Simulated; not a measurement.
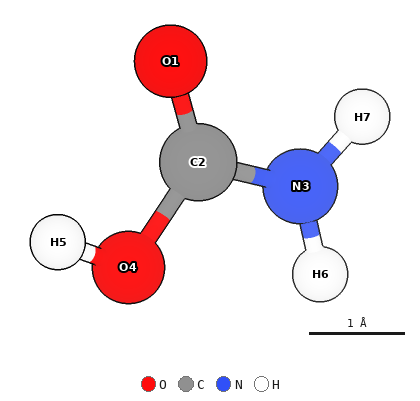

Fig. 1: The structure as given in the input (ball-and-stick view, seen at a tilt; atoms are numbered from 1 in the order of the input).

# Single-point calculation, with input and output: CH3NO2

CH3NO2, computed with RKS B97M-V/def2-TZVPP.

The geometry comes from this level: PBE0-D4/def2-TZVP.

What the program printed
```
Functional definition: B97M-V
  name "B97M-V"
  cite "Mardirossian & Head-Gordon, J. Chem. Phys. 142, 074111 (2015) doi:10.1063/1.4907719"
  cite "Becke, J. Chem. Phys. 107, 8554 (1997) doi:10.1063/1.475007"
  cite "Vydrov & Van Voorhis, J. Chem. Phys. 133, 244103 (2010) doi:10.1063/1.3521275"
  # Of w^i u^j: cxij and so on, Table III.
  parameter cx00 = 1.000
  parameter cx01 = 1.308
  parameter cx02 = 1.901
  parameter cx10 = 0.416
  parameter cx11 = 3.070
  parameter css00 = 1.000
  parameter css02 = -1.855
  parameter css10 = -5.668
  parameter css32 = -20.497
  parameter css42 = -20.364
  parameter cos00 = 1.000
  parameter cos01 = 1.573
  parameter cos03 = -6.298
  parameter cos10 = 2.535
  parameter cos32 = -6.427
  parameter b = 6.0
  parameter c = 0.01
  gx(w, u) = cx00 + cx01*u + cx02*u^2 + (cx10 + cx11*u)*w
  gss(w, u) = css00 + css02*u^2 + css10*w + (css32*w^3 + css42*w^4)*u^2
  gos(w, u) = cos00 + cos01*u + cos03*u^3 + cos10*w + cos32*w^3*u^2
  exchange = spin_sum(e_x_unif_s*gx(b97_w, b97_u_x))
  correlation = spin_sum(e_c_pw_mod_same_spin*gss(b97_w, b97_u_same))
      + integral(e_c_pw_mod_opposite_spin*gos(b97_w_opposite, b97_u_opposite)) + vv10(b, c)
814 factors; their error is unknown
mean field evaluation 1: about -6663.6008 eV, gradient 7.2e1 eV
mean field evaluation 2: about -6653.4933 eV, gradient 1.0e2 eV
mean field evaluation 4: about -6672.1167 eV, gradient 7.1e0 eV
mean field evaluation 8: about -6672.2081 eV, gradient 2.4e-1 eV
mean field evaluation 16: about -6672.1977 eV, gradient 1.2e-4 eV
mean field -6672.19772504 eV, -245.1987438170 hartree, gradient 6.8e-5 eV, S^2 0.000000; 0 other end points of the search recorded, 0 dependent functions left out
reference -6672.19776548 eV, -245.1987453033 hartree; 16, 16 occupied and 150, 150 virtual orbitals, 814 factors
Total energy: -6672.19776548 eV, -245.1987453033 hartree
```

This output came from the following input.

Input
```yaml
crystal:
  periodic: [false, false, false]
  atoms:
    - {symbol: O, position_ang: [-0.654665, -1.154526, 0.010834]}
    - {symbol: C, position_ang: [0.250783, -0.733167, 0.686405]}
    - {symbol: N, position_ang: [0.860902, -1.397268, 1.690115]}
    - {symbol: O, position_ang: [0.784807, 0.498997, 0.531651]}
    - {symbol: H, position_ang: [0.291521, 0.905639, -0.190442]}
    - {symbol: H, position_ang: [1.650734, -1.003155, 2.164857]}
    - {symbol: H, position_ang: [0.588683, -2.345756, 1.862477]}
basis:
  gaussian: {orbitals: def2-TZVPP}
hamiltonian: {xc: {name: B97M-V}}
```

Launched with:
```bash
dft run in.yaml --threads 4 --pin off --events-out ev --progress --plain --max-ram 9574MiB
```

Key numbers

```tsv
quantity	value
outcome	converged
total energy	−6672.1978 eV
SCF solution under orbital rotations	stable
hardware	4 threads of Arm Neoverse V1, 23 GiB of memory available, shared host
wall time	3.3 s (CPU time 13 s)
peak memory	0.47 GiB
```
